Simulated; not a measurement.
# Fe3Ge: parallel and opposed starts

A self-consistent run ends on one state, which hangs on the start. Several orders of Fe3Ge are therefore started and their energies compared.

Method: PBEsol; plane-wave spin-polarised DFT, collinear, default PAW files, self-consistent single point.

In doubt: warnings of the run leave room for a lower electronic state (steps 3, 4), so energies may not be the lowest and differences between runs may mislead.

### 1. The starting structure

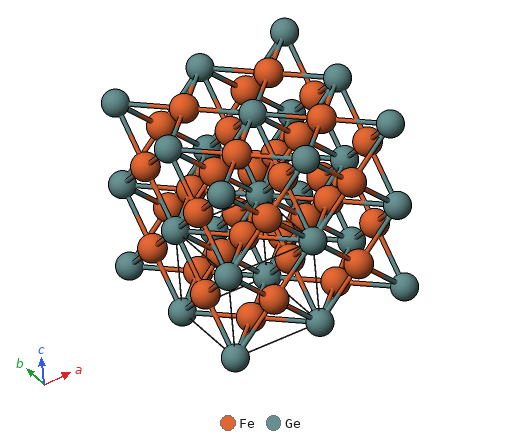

Start, viewed from a free direction; iron orange, germanium teal. 2×2×2 cells are drawn. Some periodic images of atoms are drawn too.

### 2. Run 1 (ferro +++)

A self-consistent run from these starting moments shows which magnetic state they lead to.

All moments start parallel, the simplest order.

Contents of input.yaml:

```yaml
crystal:
  lattice:
    - [3.66050052, 0.0, 0.0]
    - [0.0, 3.66050052, 0.0]
    - [0.0, 0.0, 3.66050052]
  atoms:
    - { symbol: Fe, position: [0.0, 0.5, 0.5], spin: 2.8 }
    - { symbol: Fe, position: [0.5, 0.5, 0.0], spin: 2.8 }
    - { symbol: Fe, position: [0.5, 0.0, 0.5], spin: 2.8 }
    - { symbol: Ge, position: [0.0, 0.0, 0.0] }
magnetization:
  spin_polarized: true
kpoints:
  mp_grid: { grid: [10, 10, 10] }
hamiltonian:
  xc: pbesol
scf:
  occupations: { method: fermi_dirac, width: 0.1 }
checkpoint:
  write: ground.run
  compress: false
  write_wavefunctions: false
  write_every: 100000
```

Command:

```console
dft run input.yaml --threads 2 --pin off --max-ram 5120MiB --backend cpu --events-out ev --progress --plain --runs-dir out
```

Numbers of over 12 decimals in the logs are rounded to 6 here.

What it wrote:

```text
Engine: dft, aarch64-unknown-linux-gnu
Pseudopotentials: kind: paw
Pseudopotential: Fe, paw, valence charge 16, recommended cutoff 420 eV (normal), Fe.paw
Pseudopotential: Ge, paw, valence charge 14, recommended cutoff 420 eV (normal), Ge.paw
Functional definition: PBEsol
  exchange = pbesol_x
  correlation = pbesol_c
Crystal: 4 atoms, lattice volume = 49.048 Å³
Basis set: ecut = 420 eV, 949 PW (Γ)
Bands: 43, of which v1, the nominal top of the filled ones, is band 31 counted from 1 (30 counted from 0)
Symmetry: 48 space group operations
Space group: Pm-3m (ITA 221), of the structure as read, at distance tolerance 3.7e-5 Å
Magnetic group: BNS 221.92 (UNI 1594), of the structure as read, at distance tolerance 3.7e-5 Å
k-points: 56 of 1000
Non-local potential: Fe, projectors of the file, l = 0: 3, l = 1: 2, l = 2: 3, l = 3: 1
Non-local potential: Ge, projectors of the file, l = 0: 2, l = 1: 2, l = 2: 3, l = 3: 1
PAW form: soft (Blöchl's): semilocal exchange-correlation on the pseudo side does not see the compensation charge
PAW frozen core: Fe, regenerated for the run's functional, and the local potential with it (the file was generated under x = pbe(κ = 0.804, μ = 0.219515), c = pbe(β = 0.066725))
PAW frozen core: Ge, regenerated for the run's functional, and the local potential with it (the file was generated under x = pbe(κ = 0.804, μ = 0.219515), c = pbe(β = 0.066725))
PAW one-centre angular grid: Fe, 590 points (default); XC on 64 Gauss nodes
PAW one-centre angular grid: Ge, 590 points (default); XC on 64 Gauss nodes
Initial density: superposition of atomic densities (chi_scale 0.1, normalization cell)
Starting moments: Σ|m| = 8.4 μB on 3 of 4 sites
Initial wavefunctions: pseudopotential atomic-orbital guess
Functional: x = pbesol(κ = 0.804, μ = 0.123457), c = pbesol(β = 0.046)
SCF iter   1: F=—  HF=-17599.748256 eV  |F-HF|=—  |Δ(HF+E_count)|=         —  Δρ=8.07e-2 (↑8.07e-2 ↓3.98e-2)  dr2=3.02e0  dr2_m=7.38e-1  M=6.411 μB ∫|m|=6.728 μB  β_m=0.30  ethr=3.10e-3  ⟨swp⟩=5.8  Hψ=15906  notcnv=0  defer=35
Mixer restart at iter 1: flushing history
preconditioner: auto → Kerker (q_TF=auto, 2.837 Å⁻¹)  [metal: Δε(μ)=0.003 eV  Ē_g=13.650 eV  σ=0.100 eV  W_gap=0.01  n_scr=18 (ndim 8)  ℏωp=32.7 eV  f_vac=0.000  D(μ)=3.80/eV (n_scr^D=32)]
spin=Collinear: Kerker preconditioning applied to the charge; magnetization (m = ρ↑ − ρ↓) channel mixes plain (no charge-response kernel on spin).
SCF iter   2: F=—  HF=-17598.827996 eV  |F-HF|=—  |Δ(HF+E_count)|=   9.20e-1  Δρ=2.66e-2 (↑2.49e-2 ↓2.66e-2)  dr2=5.32e-1  dr2_m=1.49e-1  M=6.690 μB ∫|m|=7.051 μB  β_m=0.38  ethr=3.10e-3  ⟨swp⟩=2.1  Hψ=7300  notcnv=0  defer=188
SCF iter   3: F=—  HF=-17599.696810 eV  |F-HF|=—  |Δ(HF+E_count)|=   8.69e-1  Δρ=1.79e-2 (↑1.03e-2 ↓1.79e-2)  dr2=3.12e-1  dr2_m=4.61e-2  M=6.636 μB ∫|m|=7.045 μB  β_m=0.69  ethr=8.58e-4  ⟨swp⟩=2.0  Hψ=5641  notcnv=0  defer=188
SCF iter   4: F=—  HF=-17600.504944 eV  |F-HF|=—  |Δ(HF+E_count)|=   8.08e-1  Δρ=7.58e-3 (↑5.25e-3 ↓7.58e-3)  dr2=1.49e-1  dr2_m=1.92e-3  M=6.463 μB ∫|m|=6.925 μB  β_m=0.84  ethr=5.03e-4  ⟨swp⟩=2.7  Hψ=7724  notcnv=0  defer=188
SCF iter   5: F=—  HF=-17600.492707 eV  |F-HF|=—  |Δ(HF+E_count)|=         —  Δρ=1.90e-3 (↑1.43e-3 ↓1.90e-3)  dr2=4.64e-3  dr2_m=1.37e-4  M=6.430 μB ∫|m|=6.895 μB  β_m=0.84  ethr=2.40e-4  ⟨swp⟩=2.6  Hψ=8193  notcnv=0  defer=196
Mixer restart at iter 5: flushing history
SCF iter   6: F=—  HF=-17600.494428 eV  |F-HF|=—  |Δ(HF+E_count)|=   1.72e-3  Δρ=1.95e-3 (↑1.45e-3 ↓1.95e-3)  dr2=3.63e-3  dr2_m=5.30e-5  M=6.440 μB ∫|m|=6.903 μB  β_m=0.74  ethr=7.49e-6  ⟨swp⟩=2.1  Hψ=6701  notcnv=0  defer=196
SCF iter   7: F=—  HF=-17600.493105 eV  |F-HF|=—  |Δ(HF+E_count)|=   1.32e-3  Δρ=9.50e-4 (↑5.01e-4 ↓9.50e-4)  dr2=3.03e-4  dr2_m=1.94e-4  M=6.450 μB ∫|m|=6.915 μB  β_m=0.87  ethr=5.85e-6  ⟨swp⟩=2.0  Hψ=6962  notcnv=0  defer=196
SCF iter   8: F=—  HF=-17600.493461 eV  |F-HF|=—  |Δ(HF+E_count)|=   3.55e-4  Δρ=3.99e-4 (↑1.95e-4 ↓3.99e-4)  dr2=1.58e-4  dr2_m=5.73e-6  M=6.457 μB ∫|m|=6.922 μB  β_m=0.89  ethr=4.89e-7  ⟨swp⟩=2.0  Hψ=6927  notcnv=0  defer=196
SCF iter   9: F=—  HF=-17600.493498 eV  |F-HF|=—  |Δ(HF+E_count)|=   3.73e-5  Δρ=5.80e-4 (↑5.80e-4 ↓2.15e-4)  dr2=1.50e-4  dr2_m=1.71e-5  M=6.461 μB ∫|m|=6.927 μB  β_m=0.72  ethr=2.55e-7  ⟨swp⟩=2.0  Hψ=8595  notcnv=0  defer=196
SCF iter  10: F=—  HF=-17600.493447 eV  |F-HF|=—  |Δ(HF+E_count)|=   5.13e-5  Δρ=7.80e-5 (↑7.80e-5 ↓2.74e-5)  dr2=2.88e-6  dr2_m=5.84e-7  M=6.459 μB ∫|m|=6.925 μB  β_m=0.86  ethr=2.42e-7  ⟨swp⟩=3.0  Hψ=9220  notcnv=0  defer=196
SCF iter  11: F=—  HF=-17600.493446 eV  |F-HF|=—  |Δ(HF+E_count)|=   8.48e-7  Δρ=1.51e-5 (↑1.51e-5 ↓8.41e-6)  dr2=6.27e-8  dr2_m=4.77e-8  M=6.459 μB ∫|m|=6.925 μB  β_m=0.93  ethr=4.65e-9  ⟨swp⟩=2.2  Hψ=8232  notcnv=0  defer=196
SCF iter  12: F=-17600.493446 eV  HF=-17600.493446 eV  |F-HF|=3.67e-9  |Δ(HF+E_count)|=   1.83e-8  Δρ=2.12e-6 (↑1.84e-6 ↓2.12e-6)  dr2=8.33e-9  dr2_m=1.50e-10  M=6.459 μB ∫|m|=6.925 μB  ethr=1.01e-10  ⟨swp⟩=1.0  Hψ=12541  notcnv=0
SCF 1 converged in 12 iterations: F = -17600.493446 eV  dr2 = 8.33e-9
  greatest PAW one-centre occupation: 1.002 electrons in one spin orbital (limit 2), on the Fe atom at site 1 (counted from 0), in its partial waves of l = 1
SCF converged after 12 iterations
Magnetization: 6.4593 μB (34.2297 up, 27.7703 down)
Absolute magnetization: 6.9270 μB (∫|ρ↑−ρ↓|, with the PAW one-centre terms)
Spin contamination: 0.1138 ħ² per cell (⟨S²⟩ above its minimum at these occupations)
Per-site moments (μB) at R_I (Å): [(2.212434, 1.067700), (2.212434, 1.067700), (2.212434, 1.067700), (-0.114510, 1.067700)]
Free energy (F): -17600.493446 eV
Harris-Foulkes:  -17600.493446 eV  (|F-HF|=3.67e-9)
Internal energy: -17600.382444 eV  (E = F + TS)
E sigma→0 (E₀):  -17600.437945 eV
Entropy (-TS):   -0.111002 eV (-27.750 meV/atom)
Fermi energy:    17.640699 eV
--- Per-component energies (eV) ---
  E_band       = -719.592106
  E_kinetic    = 1164.501538
  E_local      = -8277.066922  (includes V_loc(G=0)·N_el)
  E_nonlocal   = 1084.843959
  E_hartree    = 3519.433451
  E_xc         = -426.423757
  E_vxc        = -519.232201  (∫ρ·V_xc dr)
  E_paw        = -5987.578585  (= ΣΔE_a)
  E_vpaw       = -1211.503992  (= ΣTr[D̂ρ^β])
  E_aug_tail   = 0.002689  (compensation charges beyond the density's cutoff)
  E_ewald      = -8679.550360
  E_core_change = 1.455541  (= ΣΔE_core)
  E_smearing   = -0.111002  (= −TS)
  E_closure    = 0.000000  (closes the sum)
  Σ components = -17600.493446   (vs F -17600.493446, Δ=0.00e0)
```

The job ended after 9.7 s (2 threads of Arm Neoverse V1, shared host; peak memory 0.49 GiB; 19 s of CPU time).

Site moment by atom:

| atom | site moment (μB) |
| --- | --- |
| Fe1 | 2.21 |
| Fe2 | 2.21 |
| Fe3 | 2.21 |
| Ge4 | -0.11 |

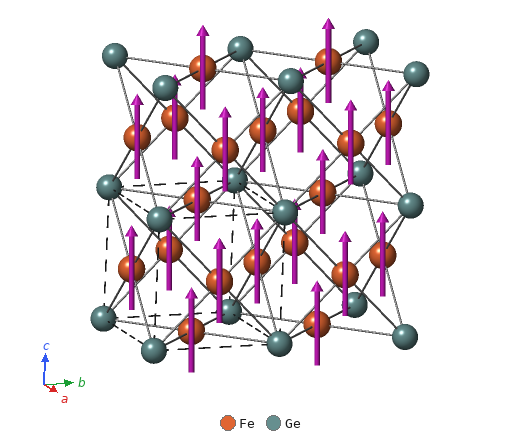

Site moment as arrows, the longest 2.21 μB. Up and down stand for the sign. Arrows give size and sign along the axis of quantisation, drawn up and down the page. 1×2×2 cells are drawn. Some periodic images of atoms are drawn too.

The run ends ferromagnetic, with moments up to 2.21 μB.

### 3. Order 2, typed as antiferro q=(0,0,1/2) +−+−+−

Wavevectors q are in fractions of the reciprocal vectors of the first cell as typed.

Opposed moments come next; the k mesh has the same density, so that energies compare.

This order needs a doubled cell of 8 atoms.

input.yaml, the sections that differ from step 2:

```yaml
crystal:
  lattice:
    - [3.66050052, 0.0, 0.0]
    - [0.0, 3.66050052, 0.0]
    - [0.0, 0.0, 7.32100104]
  atoms:
    - { symbol: Fe, position: [0.0, 0.5, 0.25], spin: 2.8 }
    - { symbol: Fe, position: [0.0, 0.5, 0.75], spin: -2.8 }
    - { symbol: Fe, position: [0.5, 0.5, 0.0], spin: 2.8 }
    - { symbol: Fe, position: [0.5, 0.5, 0.5], spin: -2.8 }
    - { symbol: Fe, position: [0.5, 0.0, 0.25], spin: 2.8 }
    - { symbol: Fe, position: [0.5, 0.0, 0.75], spin: -2.8 }
    - { symbol: Ge, position: [0.0, 0.0, 0.0] }
    - { symbol: Ge, position: [0.0, 0.0, 0.5] }
kpoints:
  mp_grid: { grid: [10, 10, 5] }
# magnetization, hamiltonian, scf, checkpoint: as in step 2
```

What it wrote:

```text
[...]
Crystal: 8 atoms, lattice volume = 98.096 Å³
Basis set: ecut = 420 eV, 1921 PW (Γ)
Bands: 85, of which v1, the nominal top of the filled ones, is band 62 counted from 1 (61 counted from 0)
Symmetry: 8 space group operations
[...]
k-points: 63 of 500 (time reversal used)
[...]
Starting moments: Σ|m| = 16.8 μB on 6 of 8 sites
Starting magnetic order: antiferromagnet; a translation exchanges its spin sublattices: spin-degenerate at every k-point
[...]
SCF iter   1: F=—  HF=-35199.494032 eV  |F-HF|=—  |Δ(HF+E_count)|=         —  Δρ=6.76e-2 (↑6.76e-2 ↓6.76e-2)  dr2=6.27e0  dr2_m=1.90e0  M=0.000 μB ∫|m|=13.155 μB  β_m=0.30  ethr=3.10e-3  ⟨swp⟩=4.8  Hψ=16667  notcnv=0  defer=192
[...]
SCF iter  15: F=-35200.424045 eV  HF=-35200.424045 eV  |F-HF|=8.73e-10  |Δ(HF+E_count)|=  4.73e-10  Δρ=6.16e-7 (↑6.16e-7 ↓6.16e-7)  dr2=1.03e-9  dr2_m=1.33e-10  M=0.000 μB ∫|m|=13.434 μB  ethr=2.30e-12  ⟨swp⟩=1.0  Hψ=12819  notcnv=0
SCF 1 converged in 15 iterations: F = -35200.424045 eV  dr2 = 1.03e-9
[...]
WARN: an SCF from ferromagnetic starting moments (-2.80, -2.80, -2.80, -2.80, -2.80, -2.80, 0.00, 0.00 Bohr magnetons, atom by atom) was not made, by what the run has read of turns of its moments that order reads lower: the deck asks for what bars it, or types moments that do (magnetization.spin_polarized, in the input reference, names some of the keys), or the run goes by scf.lower_state_search: light, the default, which as a rule tries one only behind a close that has lost an order of both signs, or on which an open d or half-filled 4f shell of a PAW file has lost a moment that was set nearer to Hund's than to what is left; [rest of the remark cut]
SCF converged after 15 iterations
Magnetization: 0.0000 μB (62.0000 up, 62.0000 down)
Absolute magnetization: 13.4399 μB (∫|ρ↑−ρ↓|, with the PAW one-centre terms)
[...]
Per-site moments (μB) at R_I (Å): [(2.199657, 1.067700), (-2.199657, 1.067700), (2.054052, 1.067700), (-2.054052, 1.067700), (2.199657, 1.067700), (-2.199657, 1.067700), (-0.016894, 1.067700), (0.016894, 1.067700)]
Free energy (F): -35200.424045 eV
[...]
Internal energy: -35200.084903 eV  (E = F + TS)
E sigma→0 (E₀):  -35200.254474 eV
Entropy (-TS):   -0.339142 eV (-42.393 meV/atom)
Fermi energy:    17.481678 eV
[...]
```

Elapsed: 56 s, on 2 threads; peak memory 0.84 GiB.

Site moment by atom:

| atom | site moment (μB) |
| --- | --- |
| Fe1 | 2.20 |
| Fe2 | -2.20 |
| Fe3 | 2.05 |
| Fe4 | -2.05 |
| Fe5 | 2.20 |
| Fe6 | -2.20 |
| Ge7 | -0.02 |
| Ge8 | 0.02 |

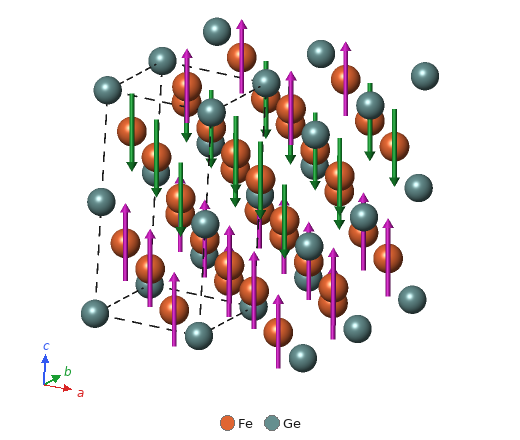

Site moment as arrows, the longest 2.20 μB. Up and down stand for the sign. Arrows give size and sign along the axis of quantisation, drawn up and down the page. The two directions have two colours. 2×2×1 cells are drawn. Some periodic images of atoms are drawn too.

The run ends antiferromagnetic, with moments up to 2.20 μB, 70.4 meV an atom above the first run in free energy.

### 4. Order 3, typed as antiferro q=(0,0,1/2) +−+−−+

The density is converged from the given moments; the state reached depends on that start.

The cell is doubled to 8 atoms to hold this order.

input.yaml, as its differences from that of step 3:

```diff
@@ -10,4 +10,4 @@
     - { symbol: Fe, position: [0.5, 0.5, 0.5], spin: -2.8 }
-    - { symbol: Fe, position: [0.5, 0.0, 0.25], spin: 2.8 }
-    - { symbol: Fe, position: [0.5, 0.0, 0.75], spin: -2.8 }
+    - { symbol: Fe, position: [0.5, 0.0, 0.25], spin: -2.8 }
+    - { symbol: Fe, position: [0.5, 0.0, 0.75], spin: 2.8 }
     - { symbol: Ge, position: [0.0, 0.0, 0.0] }
```

What it wrote:

```text
[...]
Crystal: 8 atoms, lattice volume = 98.096 Å³
Basis set: ecut = 420 eV, 1921 PW (Γ)
Bands: 85, of which v1, the nominal top of the filled ones, is band 62 counted from 1 (61 counted from 0)
Symmetry: 8 space group operations
[...]
k-points: 63 of 500 (time reversal used)
[...]
Starting moments: Σ|m| = 16.8 μB on 6 of 8 sites
[...]
Per-site moments (μB) at R_I (Å): [(1.939387, 1.067700), (-1.939387, 1.067700), (2.030502, 1.067700), (-2.030502, 1.067700), (-1.939387, 1.067700), (1.939387, 1.067700), (-0.015557, 1.067700), (0.015557, 1.067700)]
Free energy (F): -35199.943938 eV
[...]
Internal energy: -35199.574062 eV  (E = F + TS)
E sigma→0 (E₀):  -35199.759000 eV
Entropy (-TS):   -0.369877 eV (-46.235 meV/atom)
Fermi energy:    17.435379 eV
[...]
[key lines of the parts left out:]
SCF converged after 15 iterations
Magnetization: 0.0000 μB (62.0000 up, 62.0000 down)
```

It took 58 s on 2 threads; peak memory 0.89 GiB.

Site moment by atom:

| atom | site moment (μB) |
| --- | --- |
| Fe1 | 1.94 |
| Fe2 | -1.94 |
| Fe3 | 2.03 |
| Fe4 | -2.03 |
| Fe5 | -1.94 |
| Fe6 | 1.94 |
| Ge7 | -0.02 |
| Ge8 | 0.02 |

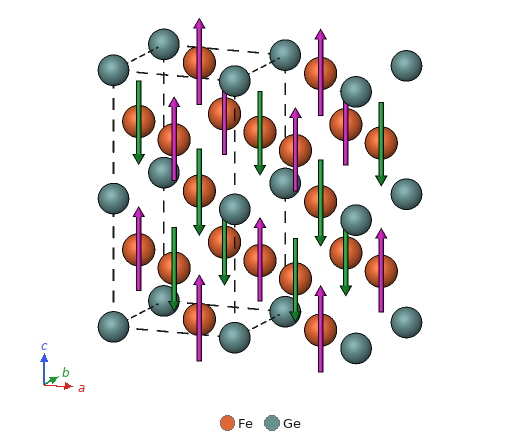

Site moment as arrows, the longest 2.03 μB. Up and down stand for the sign. Arrows give size and sign along the axis of quantisation, drawn up and down the page. The two directions have two colours. 2×1×1 cells are drawn. Some periodic images of atoms are drawn too.

The run ends antiferromagnetic, with moments up to 2.03 μB, 130 meV an atom above the first run in free energy.

(Part 1 of 2 ends here.)

[Logs and program files are shortened in this print: banners, set-up blocks, solver, clock and traceback lines can be left out without a mark of their own.]

[Logs are printed without paths, hosts, clocks, repeated set-up lines and the standing remarks that a program may print on its own settings, such as how far it seeks lower states.]

[Hosts, paths, dates, database ids (printed as entryN), source tags and the programs' standing remarks are cut or masked in the printed files.]

[Where a cell is said to come from a database of computed structures, the database is the Materials Project.]
